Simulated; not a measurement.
# GaN (F-43m):Nb_Ga, thermodynamic levels from a 54-atom cell, part 2 of 2

Wanted: the transition levels of a substitutional impurity in GaN (F-43m), from a cell of 54 host atoms with 1 Ga taken out and 1 Nb put in.

Place-levels on r2SCAN runs: charge-transition levels and formation energies with image-charge correction and potential alignment at the atomic sites; PAW set soft_1.

So far: The starting structure; What was run first.

## (3) place-levels, r2SCAN

A charged cell interacts with its images and the background, and its potential has another zero than the host's. place-levels removes the first by a point-charge model, screened by the static dielectric constant since the ions have relaxed around the charge, and the second by comparing potentials at atoms far from the defect.

The host is a run of the defect-free crystal in the same cutoffs, grids and k-points, so that basis and sampling errors cancel in part in the differences. The host is run in a cell of 2 atoms on a matching mesh. Its band edges are searched through the zone by a band path, so the gap is smaller than, or equal to, that on the mesh. Chemical potentials are energies per atom of Ga (alpha-Ga (Cmce)) and Nb (bcc), run with the same functional and cutoff.

File levels.point.yaml:

```yaml
host:
  run: host.point.run
states: [qm1_M1.point.run, qm1_M3.point.run, q0.point.run, q0_M2.point.run, qp1_M1.point.run, qp2.point.run]
geometry_from:
  qm1_M1.point.run: qm1_M1.relax.run
  qm1_M3.point.run: qm1_M3.relax.run
  q0.point.run: q0.relax.run
  q0_M2.point.run: q0_M2.relax.run
  qp1_M1.point.run: qp1_M1.relax.run
  qp2.point.run: qp2.relax.run
  host.point.run: host.relax.run
chemical_potentials:
  Ga:
    energy: -3790.270342
    dataset: <sha256 of the dataset>
  Nb:
    energy: -4563.656891
    dataset: "<sha256 of the dataset>"
epsilon: 6.0
static_epsilon: 10.56
vertical:
  - { from: qm1_M1.point.run, to: qm1_M1.point_neutral.run }
  - { from: qm1_M3.point.run, to: qm1_M3.point_neutral.run }
  - { from: qp1_M1.point.run, to: qp1_M1.point_neutral.run }
  - { from: qp2.point.run, to: qp2.point_neutral.run }
```

Launch:

```
$ dft place-levels levels.point.yaml -- --threads 4 --pin off --max-ram 15073MiB
```

Output:

```text
[... repeated set-up lines and file paths are left out, and long positions are rounded to six places ...]
(+2/+1) 1.906 eV above the valence edge, 0.263 eV under the conduction edge
(+1/0) 2.168 eV above the valence edge (+2.623 eV without the band-filling correction), 0.000 eV under the conduction edge
(0/-1) 2.168 eV above the valence edge (+3.592 eV without the band-filling correction), 0.000 eV under the conduction edge
formation energy of charge +2: -2.344 eV with the Fermi level at the valence edge
formation energy of charge +1: -0.438 eV with the Fermi level at the valence edge
formation energy of charge 0: +1.730 eV with the Fermi level at the valence edge
formation energy of charge -1: +3.898 eV with the Fermi level at the valence edge
vertical -1 to 0: no energy, since no alignment is typed
  the change from vertical[0].from (qm1_M1.point.run) to vertical[0].to (qm1_M1.point_neutral.run): by its potential at epsilon 6 it stands at 0.368 0.702 0.699, with an rms radius of about 2.1 Å (1.2 1.2 1.2 Å across the planes of the cell's vectors); [...]
vertical -1 to 0: no energy, since no alignment is typed
  the change from vertical[1].from (qm1_M3.point.run) to vertical[1].to (qm1_M3.point_neutral.run): by its potential at epsilon 6 it stands at 0.369 0.701 0.702, with an rms radius of about 1.6 Å (0.9 0.9 1.0 Å across the planes of the cell's vectors); [...]
vertical +1 to 0: no energy, since no alignment is typed
  the change from vertical[2].from (qp1_M1.point.run) to vertical[2].to (qp1_M1.point_neutral.run): by its spins about the atoms it stands at 0.342 0.674 0.675, with an rms radius of about 1.8 Å (1.1 1.1 1.1 Å across the planes of the cell's vectors); [...]
vertical +2 to 0: no energy, since no alignment is typed
  the change from vertical[3].from (qp2.point.run) to vertical[3].to (qp2.point_neutral.run): by its potential at epsilon 6 it stands at 0.359 0.691 0.692, with an rms radius of about 2.8 Å (1.6 1.6 1.6 Å across the planes of the cell's vectors); [...]
  edges by r2scan, gap 2.168 eV; the host is sampled to repeats of 19.08 Å
  the defect's cells are sampled to repeats of 19.08 Å, like sampling
  charge +2: -113556.7883 eV with its correction of +1.347 eV, at epsilon 10.56, aligned at sites: +0.2101 eV, mean over 19 atomic sites at or beyond 4.77 Å from the defect at [0.3333, 0.6667, 0.6667], with +0.000000 for the charge's moments and without [...]
  charge +1: -113545.4332 eV with its correction of +0.462 eV, at epsilon 10.56, aligned at sites: +0.2306 eV, mean over 19 atomic sites at or beyond 4.77 Å from the defect at [0.3333, 0.6667, 0.6667], with +0.000000 for the charge's moments and without [...]
  charge 0: +0.000 eV for its dipole among its images, +0.000 omitted
  charge -1: -113520.3189 eV with its correction of -0.079 eV, at epsilon 10.56, aligned at sites: +0.3102 eV, mean over 19 atomic sites at or beyond 4.77 Å from the defect at [0.3333, 0.6667, 0.6667], with +0.000000 for the charge's moments and without [...]
  charge 0: states[2] (q0.point.run) stands 0.571 eV higher, with a moment of 0.00 μB against 2.00
  charge -1: states[0] (qm1_M1.point.run) stands 0.093 eV higher, with a moment of 1.00 μB against 3.00
  of states[5] (qp2.point.run): it parts from the run at its places by a charge that spreads by about 1.6 Å along one vector (1.3 Å or more is wide), by its potential at epsilon 6, taken for that of held ions (one typed too small widens it), where the cell [...]
  of states[4] (qp1_M1.point.run): its alignment with the host at atomic sites is doubtful: the mean over the far sites moves by -0.0626 eV from their farther parts to their nearer, more than 0.05 eV. [...]
  of states[3] (q0_M2.point.run): a band-filling correction moves a carrier to the host's band edge, which changes its energy by -0.455 eV; [...]
  of states[1] (qm1_M3.point.run): a band-filling correction moves a carrier to the host's band edge, which changes its energy by -1.878 eV; [...]
  of states[2] (q0.point.run): band_overlap_at_count; of the run under geometry_from: band_overlap_at_count
  of states[0] (qm1_M1.point.run): its alignment with the host at atomic sites is doubtful: the mean over the far sites moves by +0.0708 eV from their farther parts to their nearer, more than 0.05 eV. [...]
  of vertical[0].from (qm1_M1.point.run): band_overlap_at_count; stability_check_not_made; of the run under geometry_from: band_overlap_at_count
  of vertical[0].to (qm1_M1.point_neutral.run): band_overlap_at_count
  of vertical[1].from (qm1_M3.point.run): stability_check_not_made
  of vertical[1].to (qm1_M3.point_neutral.run): band_overlap_at_count
  of vertical[2].from (qp1_M1.point.run): stability_check_not_made
  of vertical[2].to (qp1_M1.point_neutral.run): band_overlap_at_count
  of vertical[3].from (qp2.point.run): it parts from the run at its places by a charge that spreads by about 1.6 Å along one vector (1.3 Å or more is wide), by its potential at epsilon 6, taken for that of held ions (one typed too small widens it), where the [...]
  of vertical[3].to (qp2.point_neutral.run): band_overlap_at_count
```

Elapsed: 0.55 s, on 4 threads of Arm Neoverse V2, shared host.

Levels between the charges placed, in eV above the valence top:

```
        gap (eV)  (+2/+1)  (+1/0)  (0/−1)
r2SCAN      2.17     1.91    2.17    2.17
```

Corrections by state:

```
charge  moment (μB)  image terms and alignment (eV)  band filling (eV)  ε used  over the lowest of its charge, as the program ranks them, band filling apart (eV)
    +2          0.0                           1.347                  -   10.56                                                                              0.000
    +1          1.0                           0.462                  -   10.56                                                                              0.000
     0          2.0                           0.000             -0.455       -                                                                              0.000
    −1          3.0                          -0.079             -1.878   10.56                                                                              0.000
     0          0.0                           0.000                  -       -                                                                              0.571
    −1          1.0                          -0.088                  -   10.56                                                                              0.093
```

The charged structures listed were also run neutral, and place-levels reads from each pair, by the potential or the spins, how wide the charge is by which they differ; that can be the carrier of either run.

```
charge  rms radius (Å)  spread where it is widest against the cell (Å)  wide from (Å)  reading
    +2             2.8                                            1.62           1.35     wide
    +1             1.8                                            1.06           1.35   narrow
    −1             1.6                                            0.95           1.35   narrow
```

The neutral runs of these pairs need not share the spin of the lowest neutral state, and very wide values only mean spread over the cell.

From the program's caveats on the states, each cut to its opening words:

- charge +2: it parts from the run at its places by a charge that spreads by about 1.6 Å along one vector (1.3 Å or more is wide), by its potential at epsilon 6, taken for [...]
- charge +2: its alignment with the host at atomic sites is doubtful: the mean over the far sites moves by -0.1666 eV from their farther parts to their nearer, more than [...]
- charge +1 (1 μB): its alignment with the host at atomic sites is doubtful: the mean over the far sites moves by -0.0626 eV from their farther parts to their nearer, more than [...]
- charge +1 (1 μB), 0 (2 μB), −1 (3 μB), −1 (1 μB): flagged: stability check not made
- charge 0 (2 μB): a band-filling correction moves a carrier to the host's band edge, which changes its energy by -0.455 eV
- charge 0 (2 μB): its alignment with the host at atomic sites is doubtful: the mean over the far sites moves by +0.0601 eV from their farther parts to their nearer, more than [...]
- charge 0 (2 μB), 0, −1 (1 μB): filled levels lie above empty ones at the fixed electron count
- charge −1 (3 μB): a band-filling correction moves a carrier to the host's band edge, which changes its energy by -1.878 eV
- charge −1 (3 μB): its alignment with the host at atomic sites is doubtful: the mean over the far sites moves by +0.1040 eV from their farther parts to their nearer, more than [...]
- charge −1 (1 μB): its alignment with the host at atomic sites is doubtful: the mean over the far sites moves by +0.0708 eV from their farther parts to their nearer, more than [...]

Chemical potentials of the elements' reference phases, run alike. Formation energy by charge state (elemental references; gap 2.17 eV):

```
charge  at valence top (eV)  at conduction bottom (eV)  correction included (eV)
    +2                -2.34                       1.99                      1.35
    +1                -0.44                       1.73                      0.46
     0                 1.73                       1.73                     -0.45
    −1                 3.90                       1.73                     -1.96
```

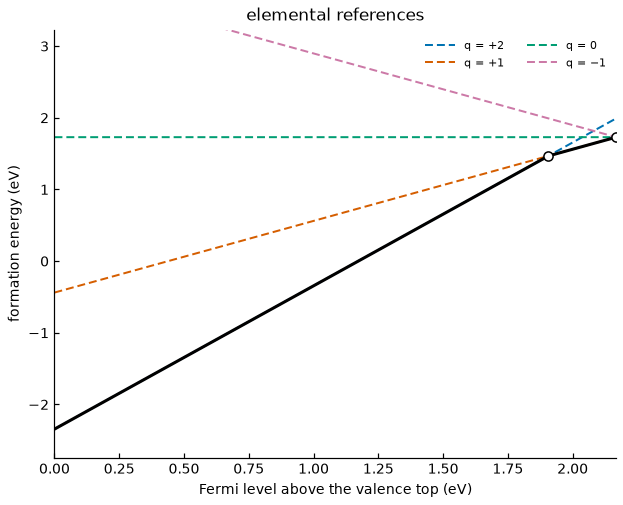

Formation energy against Fermi level; the thick line follows the lowest charge state and circles mark the transition levels.

## (4) Summary of results

```
gap of the host                                                             : 2.17 eV (r2SCAN)
level (plus 2/plus 1)                                                       : 1.91 eV above the valence top
level (plus 1/0)                                                            : 2.17 eV above the valence top, at the conduction bottom (2.62 eV above the valence top without the band-filling term)
level (0/minus 1)                                                           : 2.17 eV above the valence top, at the conduction bottom (3.59 eV above the valence top without the band-filling term)
lowest of the charges placed, just above the valence top (0.02 eV)          : +2
lowest of the charges placed, just below the conduction bottom (0.02 eV)    : +1
lowest formation energy at mid-gap of the charges run, elemental references : -0.18 eV
```

Of the charges placed (−1, 0, +1 and +2), the lowest changes at 1.91 eV (+2/+1) above the valence top, in a gap of 2.17 eV. (+2/+1) lies nearer to a band edge than the share of the finite-size correction in it (0.88 eV), and that correction holds for a localised charge alone. Charges above +2 were not placed, so these runs say nothing of levels that involve them. States placed: +2 at 0 μB; +1 at 1 μB; 0 at 2 μB and 0 μB; −1 at 3 μB and 1 μB. Other spin states or structures, where not listed, weren't placed. The program finds carriers beyond a band edge of the host and adds a band-filling term at charge −1 (-1.88 eV) and 0 (-0.45 eV); steps to such a charge show no bound level, and a defect level inside a band would be read the same way. Nb is taken at its element; compounds, which aren't counted here, bound the chemical potentials and would shift these formation energies. The program doubts the alignment of potentials for at least one state, a sign that the cell is small. Keep in mind: r2SCAN makes the gap too small and tends to spread out bound carriers; where a gas molecule sets a chemical potential or the host's formation energy, its binding is uncorrected.

[Logs are printed without paths, hosts, clocks, repeated set-up lines and the standing remarks that a program may print on its own settings, such as how far it seeks lower states.]

[Hosts, paths, dates, database ids (printed as entryN), source tags and the programs' standing remarks are cut or masked in the printed files.]

[Where a table of states has a column of steps, it counts the stored structures, which are thinned; the runs took as many ionic steps or more.]

[A defect's name tells the site on which it was built; relaxed atoms can leave that site.]

[For some hosts the program warned that the k-mesh of the response run may be too coarse for force constants and the static dielectric constant; such warnings are not shown here.]
